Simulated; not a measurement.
## Run report: Ni3Se2, single-point calculation

Ni3Se2 (R32, 5 atoms in the cell), computed with DFT PBE, scalar-relativistic, plane waves, PAW, spin-polarised.

The structure derives from an entry of the Crystallography Open Database. Figures and captions count atoms from 1; the log counts them from 0 in places.

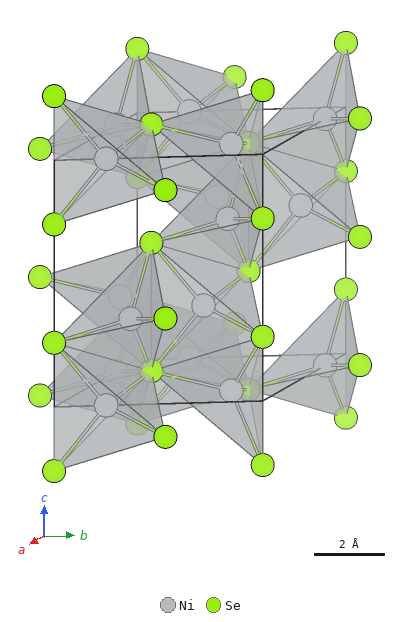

**Figure 1.** The structure (polyhedral view of the cell 3 times as large as that of the calculation, set on its symmetry axes, seen slightly off an axis; polyhedra are completed across the faces of the cell). An atom can appear more than once, as a periodic image.

**Input file**
```yaml
crystal:
  lattice:
    - [3.0073278684, 1.7362815543, 2.42852343]
    - [-3.0073278684, 1.7362815543, 2.42852343]
    - [0.0, -3.4725631086, 2.42852343]
  atoms:
    - { symbol: Ni, position: [0.0, 0.25, 0.75], spin: 2.0 }
    - { symbol: Ni, position: [0.75, 0.0, 0.25], spin: 2.0 }
    - { symbol: Ni, position: [0.25, 0.75, 0.0], spin: 2.0 }
    - { symbol: Se, position: [0.26, 0.26, 0.26] }
    - { symbol: Se, position: [0.74, 0.74, 0.74] }
basis:
  ecutwfc: 420
  ecutrho_ratio: 4
kpoints:
  mp_grid: { grid: [6, 6, 6] }
hamiltonian:
  xc: pbe
scf:
  occupations: { method: gaussian, width: 0.05 }
output:
  forces: true
  stress: true
  eigenvalues: true
  populations: true
magnetization:
  spin_polarized: true
```

Run on 4 threads of Arm Neoverse V2, 24 GiB of memory available, shared host.

Command:
```bash
dft run input.yaml --threads 4 --pin off --max-ram 8192MiB --backend cpu --events-out ev --progress --plain --runs-dir out
```

**Log**
```
Engine: dft, aarch64-unknown-linux-gnu
Pseudopotentials: kind: paw
Pseudopotential: Ni, paw, valence charge 18, recommended cutoff 420 eV (normal), Ni.paw
Pseudopotential: Se, paw, valence charge 16, recommended cutoff 420 eV (normal), Se.paw
Functional definition: PBE
  parameter kappa = 0.804
  parameter beta = 0.06672455060314922
  exchange = pbe_x(kappa = kappa, mu = beta*pi^2/3)
  correlation = pbe_c(beta = beta)
Crystal: 5 atoms, lattice volume = 76.084 Å³
Basis set: ecut = 420 eV, 1485 PW (Γ), exchange–correlation on 60×60×60 points (8 copies of the dense FFT grid, shifted against one another)
Bands: 56, of which v1, the nominal top of the filled ones, is band 43 counted from 1 (42 counted from 0)
Symmetry: 6 space group operations
Space group: R32 (ITA 155), of the structure as read, at distance tolerance 4.2e-5 Å
Magnetic group: BNS 155.45 (UNI 1275), of the structure as read, at distance tolerance 4.2e-5 Å
k-points: 32 of 216 (time reversal used)
Non-local potential: Ni, projectors of the file, l = 0: 3, l = 1: 2, l = 2: 3, l = 3: 1
Non-local potential: Se, projectors of the file, l = 0: 2, l = 1: 2, l = 2: 3, l = 3: 1
PAW form: soft (Blöchl's): semilocal exchange-correlation on the pseudo side does not see the compensation charge
PAW one-centre angular grid: Ni, 590 points (default); XC on 64 Gauss nodes
PAW one-centre angular grid: Se, 590 points (default); XC on 64 Gauss nodes
Initial density: superposition of atomic densities (chi_scale 0.1, normalization cell, long waves kept (reshape's long-wave potential 0.00 eV rms))
Starting moments: Σ|m| = 6 μB on 3 of 5 sites
Initial wavefunctions: pseudopotential atomic-orbital guess
Functional: x = pbe(κ = 0.804, μ = 0.2195149727645171), c = pbe(β = 0.06672455060314922)
SCF iter   1: F=—  HF=-28454.613745 eV  |F-HF|=—  |Δ(HF+E_count)|=         —  Δρ=2.48e-1 (↑9.93e-2 ↓2.48e-1)  dr2=1.76e1  dr2_m=2.02e1  M=0.333 μB ∫|m|=0.629 μB  β_m=0.30  ethr=3.10e-3  ⟨swp⟩=6.0  Hψ=12493  notcnv=0  defer=11
Mixer restart at iter 1: flushing history
preconditioner: auto → Kerker (q_TF=auto, 2.785 Å⁻¹)  [metal: Δε(μ)=0.014 eV  Ē_g=10.374 eV  σ=0.050 eV  W_gap=0.16  n_scr=26 (ndim 8)  ℏωp=27.6 eV  f_vac=0.001  D(μ)=2.84/eV (n_scr^D=26)]
spin=Collinear: Kerker preconditioning applied to the charge; magnetization (m = ρ↑ − ρ↓) channel mixes plain (no charge-response kernel on spin).
SCF iter   2: F=—  HF=-28457.376765 eV  |F-HF|=—  |Δ(HF+E_count)|=    2.76e0  Δρ=1.47e-1 (↑1.05e-1 ↓1.47e-1)  dr2=4.12e0  dr2_m=1.07e1  M=0.240 μB ∫|m|=0.494 μB  β_m=0.56  ethr=3.10e-3  ⟨swp⟩=3.2  Hψ=7308  notcnv=0  defer=428
SCF iter   3: F=—  HF=-28460.341340 eV  |F-HF|=—  |Δ(HF+E_count)|=    2.96e0  Δρ=9.88e-2 (↑3.89e-2 ↓9.88e-2)  dr2=1.11e1  dr2_m=6.62e-1  M=0.071 μB ∫|m|=0.167 μB  β_m=0.48  ethr=3.10e-3  ⟨swp⟩=2.9  Hψ=6656  notcnv=0  defer=430
SCF iter   4: F=—  HF=-28458.660191 eV  |F-HF|=—  |Δ(HF+E_count)|=    1.68e0  Δρ=8.36e-3 (↑8.36e-3 ↓7.61e-3)  dr2=3.18e-1  dr2_m=2.16e-3  M=0.003 μB ∫|m|=0.038 μB  β_m=0.74  ethr=3.10e-3  ⟨swp⟩=3.0  Hψ=6942  notcnv=0  defer=430
SCF iter   5: F=—  HF=-28458.613298 eV  |F-HF|=—  |Δ(HF+E_count)|=   4.69e-2  Δρ=5.41e-3 (↑5.40e-3 ↓5.41e-3)  dr2=6.45e-2  dr2_m=2.36e-5  M=0.000 μB ∫|m|=0.005 μB  β_m=0.87  ethr=3.70e-4  ⟨swp⟩=2.7  Hψ=5468  notcnv=0  defer=424
SCF iter   6: F=—  HF=-28458.629028 eV  |F-HF|=—  |Δ(HF+E_count)|=   1.57e-2  Δρ=3.57e-3 (↑3.57e-3 ↓3.42e-3)  dr2=2.64e-2  dr2_m=7.45e-6  M=0.000 μB ∫|m|=0.001 μB  β_m=0.90  ethr=7.50e-5  ⟨swp⟩=2.4  Hψ=5350  notcnv=0  defer=424
SCF iter   7: F=—  HF=-28458.626154 eV  |F-HF|=—  |Δ(HF+E_count)|=   2.87e-3  Δρ=1.13e-3 (↑1.13e-3 ↓1.13e-3)  dr2=3.27e-3  dr2_m=1.82e-7  M=-0.000 μB ∫|m|=0.000 μB  β_m=0.86  ethr=3.07e-5  ⟨swp⟩=2.0  Hψ=5976  notcnv=0  defer=424
SCF iter   8: F=—  HF=-28458.625999 eV  |F-HF|=—  |Δ(HF+E_count)|=   1.55e-4  Δρ=1.04e-3 (↑1.04e-3 ↓9.96e-4)  dr2=2.48e-3  dr2_m=3.23e-7  M=-0.000 μB ∫|m|=0.000 μB  β_m=0.93  ethr=3.81e-6  ⟨swp⟩=2.0  Hψ=4690  notcnv=0  defer=424
SCF iter   9: F=—  HF=-28458.625770 eV  |F-HF|=—  |Δ(HF+E_count)|=   2.29e-4  Δρ=1.74e-4 (↑1.08e-4 ↓1.74e-4)  dr2=4.73e-5  dr2_m=1.02e-6  M=-0.000 μB ∫|m|=0.001 μB  β_m=0.96  ethr=2.88e-6  ⟨swp⟩=2.0  Hψ=4421  notcnv=0  defer=424
SCF iter  10: F=—  HF=-28458.625775 eV  |F-HF|=—  |Δ(HF+E_count)|=   5.54e-6  Δρ=2.24e-5 (↑2.24e-5 ↓2.17e-5)  dr2=1.60e-6  dr2_m=1.92e-9  M=-0.000 μB ∫|m|=0.000 μB  β_m=0.98  ethr=5.50e-8  ⟨swp⟩=2.0  Hψ=4824  notcnv=0  defer=424
SCF iter  11: F=—  HF=-28458.625776 eV  |F-HF|=—  |Δ(HF+E_count)|=   8.92e-7  Δρ=1.25e-5 (↑1.25e-5 ↓1.16e-5)  dr2=3.65e-7  dr2_m=1.76e-10  M=-0.000 μB ∫|m|=0.000 μB  β_m=0.99  ethr=1.86e-9  ⟨swp⟩=2.0  Hψ=5642  notcnv=0  defer=424
SCF iter  12: F=—  HF=-28458.625776 eV  |F-HF|=—  |Δ(HF+E_count)|=   4.71e-8  Δρ=1.91e-6 (↑1.91e-6 ↓1.87e-6)  dr2=1.10e-8  dr2_m=4.86e-12  M=0.000 μB ∫|m|=0.000 μB  β_m=0.99  ethr=4.25e-10  ⟨swp⟩=2.0  Hψ=4840  notcnv=0  defer=424
SCF iter  13: F=-28458.625776 eV  HF=-28458.625776 eV  |F-HF|=1.25e-8  |Δ(HF+E_count)|=   3.87e-9  Δρ=2.55e-6 (↑2.55e-6 ↓2.44e-6)  dr2=1.47e-8  dr2_m=2.70e-12  M=0.000 μB ∫|m|=0.000 μB  ethr=1.28e-11  ⟨swp⟩=8.5  Hψ=16737  notcnv=0
SCF 1 converged in 13 iterations: F = -28458.625776 eV  dr2 = 1.47e-8
  greatest PAW one-centre occupation: 1.001 electrons in one spin orbital (limit 2), on the Ni atom at site 0 (counted from 0), in its partial waves of l = 1
```

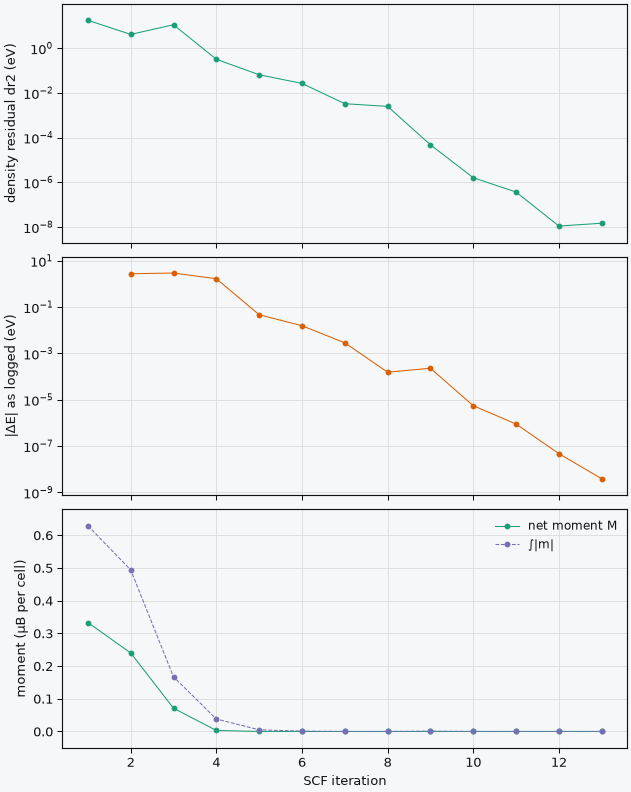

**Figure 2.** Convergence of the self-consistent field: density residual dr2, size of the energy change and magnetic moment against the SCF iteration. The residual comes down, with one marked jump up, by a factor of about 2.5, at step 3. The net moment goes from 0.3 to 0.0 μB per cell, and ∫|m| falls to zero.

```
WARN: the starting moments were not kept: the SCF closed with an absolute magnetisation of 2.1e-6 μB, where they sum to 6 μB in size (3 sites). That is at most 0.1 of that sum. Measured as dr2_m measures the in/out step, that magnetisation stands 2.1e-12 eV from none, at or under the dr2_threshold of 1.0e-7 eV: it is no larger than a step whose dr2_m would equal this threshold. The system may hold no moment; this SCF shows only that its start led to no more than that. To try another start: raise the starting moments (crystal.atoms[].spin, magnetization.per_species, magnetization.initial_magnetization, or on a non-collinear deck that types none of these the spinor_matrix: blocks that start its atoms; where the total moment is fixed, keep their sum and leave initial_magnetization as it is; typed ones take the place of any that the run laid by itself, positive ones on a crystal's lanthanoids without a Hubbard term where scf.initial_density.shell_occupations: [] is typed) or, if the notice of its spin-set hold's release reads "site moments contracting" or "site moments show no strong build", lengthen the hold (scf.mixing.spin_hold: { on: { confirm: 4 } }). Each may lead to a state that holds a moment. A second SCF, from the converged charge density, with the starting moments and any scf.initial_density.shell_occupations laid on it anew, would have followed, and was not run: the deck does not ask for one (magnetization.retry_lost_moments is false, the default). To let it run, set magnetization.retry_lost_moments: true and run the deck again, where that key's refused combinations let it; where memory then withholds it, that run's warning says so.
SCF converged after 13 iterations
Magnetization: 0.0000 μB (43.0000 up, 43.0000 down)
Absolute magnetization: 0.0000 μB (∫|ρ↑−ρ↓|, with the PAW one-centre terms)
Spin contamination: 0.0000 ħ² per cell (⟨S²⟩ above its minimum at these occupations)
Per-site moments (μB) at R_I (Å): [(4.121740312644163e-7, 0.9727593859731243), (4.121740315625555e-7, 0.9727593859731243), (4.121740313086215e-7, 0.9727593859731243), (4.464652322423519e-8, 0.9727593859731243), (4.4646523227861597e-8, 0.9727593859731243)]
Free energy (F): -28458.625776 eV
Harris-Foulkes:  -28458.625776 eV  (|F-HF|=1.25e-8)
Internal energy: -28458.623525 eV  (E = F + TS)
E sigma→0 (E₀):  -28458.624651 eV
Entropy (-TS):   -0.002252 eV (-0.450 meV/atom)
Fermi energy:    13.830241 eV
--- Per-component energies (eV) ---
  E_band       = -1705.619010
  E_kinetic    = 1089.889849
  E_local      = -16822.279271  (includes V_loc(G=0)·N_el)
  E_nonlocal   = 736.130617
  E_hartree    = 7492.253883
  E_xc         = -461.818200
  E_vxc        = -523.408390  (∫ρ·V_xc dr)
  E_paw        = -8729.792468  (= ΣΔE_a)
  E_vpaw       = -1170.476486  (= ΣTr[D̂ρ^β])
  E_aug_tail   = 0.000427  (compensation charges beyond the density's cutoff)
  E_ewald      = -11763.008362
  E_smearing   = -0.002252  (= −TS)
  E_closure    = 0.000000  (closes the sum)
  Σ components = -28458.625776   (vs F -28458.625776, Δ=0.00e0)
--- Forces (eV/Å), atoms counted from 1 ---
  atom   1  Ni     0.11169931    -0.19346888     0.00000000
  atom   2  Ni     0.11169931     0.19346888     0.00000000
  atom   3  Ni    -0.22339862     0.00000000     0.00000000
  atom   4  Se    -0.00000000     0.00000000    -0.26550523
  atom   5  Se     0.00000000    -0.00000000     0.26550523
  max |Σ_I F_I| component: 1.92e-16 eV/Å
--- Stress (GPa, compression-positive) ---
        0.624120       0.000000      -0.000000
        0.000000       0.624120       0.000000
       -0.000000       0.000000      -1.251280
  P = ⅓ Tr σ = -0.0010 GPa (-0.010 kbar)
--- Band table (eV; the first three rows and the last of 64) ---
  k-point 0 ↑: bands = ["-89.2550", "-89.2450", "-89.2450", "-49.7953", "-49.7953", "-49.7593", "-49.7412", "-49.7123", "-49.7123", "-49.5102", "-49.5102", "-49.4933", "-34.8890", "-34.8877", "-34.8840", "-34.8840", "-34.8837", "-34.8837", "-34.8728", "-34.8728", "-34.8722", "-34.8722", "-1.5408", "0.2462", "8.3184", "8.3921", "8.3921", "9.5159", "9.5159", "9.8459", "10.9071", "11.7913", "11.7913", "11.8774", "11.8774", "11.9183", "12.2952", "12.2952", "12.7538", "12.9327", "12.9327", "13.2673", "14.9254", "14.9254", "15.4164", "15.4595", "16.0122", "16.0122", "21.0117", "21.4206", "21.4206", "22.4676", "22.4676", "25.0180", "25.0180", "25.4260"]
  k-point 1 ↑: bands = ["-89.2546", "-89.2463", "-89.2441", "-49.8040", "-49.7845", "-49.7596", "-49.7425", "-49.7130", "-49.7121", "-49.5106", "-49.5094", "-49.4936", "-34.8889", "-34.8878", "-34.8840", "-34.8840", "-34.8837", "-34.8837", "-34.8728", "-34.8727", "-34.8722", "-34.8722", "-1.4077", "0.1609", "8.1166", "8.4366", "8.5025", "9.1724", "9.5558", "9.7328", "10.9476", "11.5710", "11.7206", "11.8767", "11.9840", "12.0620", "12.3096", "12.4253", "12.7451", "12.8210", "12.9107", "13.3352", "14.3096", "14.9400", "15.1479", "15.9985", "16.2807", "17.0531", "20.6940", "20.9784", "21.5908", "21.8924", "23.0512", "24.3201", "24.8730", "25.3808"]
  k-point 2 ↑: bands = ["-89.2536", "-89.2477", "-89.2436", "-49.8096", "-49.7735", "-49.7606", "-49.7463", "-49.7137", "-49.7126", "-49.5108", "-49.5083", "-49.4941", "-34.8888", "-34.8880", "-34.8840", "-34.8839", "-34.8838", "-34.8837", "-34.8727", "-34.8727", "-34.8724", "-34.8723", "-1.0449", "-0.1123", "7.8067", "8.4577", "8.6784", "8.6966", "9.5360", "9.6210", "11.0155", "11.5100", "11.6190", "11.9101", "12.0672", "12.1402", "12.4338", "12.5243", "12.6637", "12.7902", "12.8967", "13.1148", "13.8142", "14.6549", "14.7476", "16.5822", "17.8508", "18.3518", "19.6469", "20.9677", "21.4244", "22.4742", "23.0623", "23.4804", "23.5944", "24.8678"]
  k-point 31 ↓: bands = ["-89.2486", "-89.2486", "-89.2479", "-49.8143", "-49.7574", "-49.7574", "-49.7564", "-49.7165", "-49.7165", "-49.5071", "-49.5071", "-49.4971", "-34.8888", "-34.8886", "-34.8838", "-34.8838", "-34.8837", "-34.8837", "-34.8727", "-34.8727", "-34.8725", "-34.8725", "-0.1274", "-0.1240", "7.7560", "7.9750", "7.9750", "8.4841", "8.4841", "8.7198", "11.2411", "11.2411", "11.5010", "11.9233", "11.9233", "12.0363", "12.1680", "12.1680", "12.5951", "12.5951", "12.7401", "13.1130", "13.1130", "13.2796", "13.4064", "20.6306", "20.8611", "20.8611", "22.1291", "22.1291", "22.1574", "24.6728", "24.6981", "25.8847", "25.8847", "25.9778"]
--- Löwdin populations: 5 sites ---
  site symbol       q [e]    m [muB]
     0     Ni     17.5562     0.0000
     1     Ni     17.5562     0.0000
     2     Ni     17.5562     0.0000
     3     Se     16.2834     0.0000
     4     Se     16.2834     0.0000
  spilling = 0.008889 (of n_electrons = 86.000000)
```

**File populations.tsv**
```
# site	symbol	l	j	q_up	q_dn
# orbitals = lowdin
# n_electrons = 86.000000
# spilling = 0.008889
0	Ni	0_3S	-	0.998238	0.998238
0	Ni	0_4S	-	0.313045	0.313046
0	Ni	1_3P	-	2.999058	2.999058
0	Ni	2_3D	-	4.467763	4.467762
1	Ni	0_3S	-	0.998238	0.998238
1	Ni	0_4S	-	0.313045	0.313046
1	Ni	1_3P	-	2.999058	2.999058
1	Ni	2_3D	-	4.467763	4.467762
2	Ni	0_3S	-	0.998238	0.998238
2	Ni	0_4S	-	0.313045	0.313046
2	Ni	1_3P	-	2.999058	2.999058
2	Ni	2_3D	-	4.467763	4.467762
3	Se	0_4S	-	0.911112	0.911112
3	Se	1_4P	-	2.230668	2.230668
3	Se	2_3D	-	4.999943	4.999943
4	Se	0_4S	-	0.911112	0.911112
4	Se	1_4P	-	2.230668	2.230668
4	Se	2_3D	-	4.999943	4.999943
```

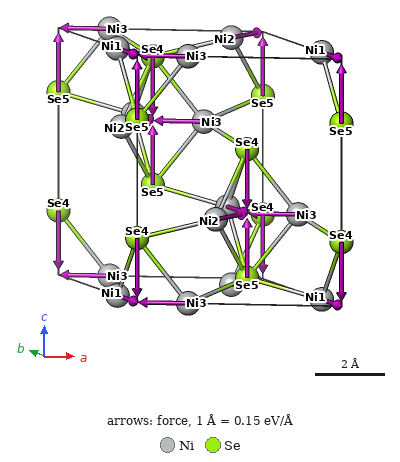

**Figure 3.** Forces on the atoms as pink arrows (ball-and-stick view of the cell 3 times as large as that of the calculation, set on its symmetry axes, seen slightly off an axis; atoms are numbered from 1 in the order of the input). The largest act on Se4, Se5 (0.27 eV/Å); all 3 Ni atoms (0.22 eV/Å). The geometry is not a stationary point of this energy.

**Summary**

- outcome: converged
- space group (tolerance 0.01 Å): R32 (155)
- electrons treated: 86
- free energy: −28458.6258 eV
- Fermi energy: 13.830 eV
- gap on the k-point mesh: none (metallic)
- net moment of the cell: 0.00 μB
- integrated absolute moment: 0.00 μB
- pressure: 0.00 GPa
- largest force (length of the vector): 0.266 eV/Å
- wall time: 13 s (CPU time 48 s)
- peak memory: 0.52 GiB

The program warns: some starting moments were not kept.
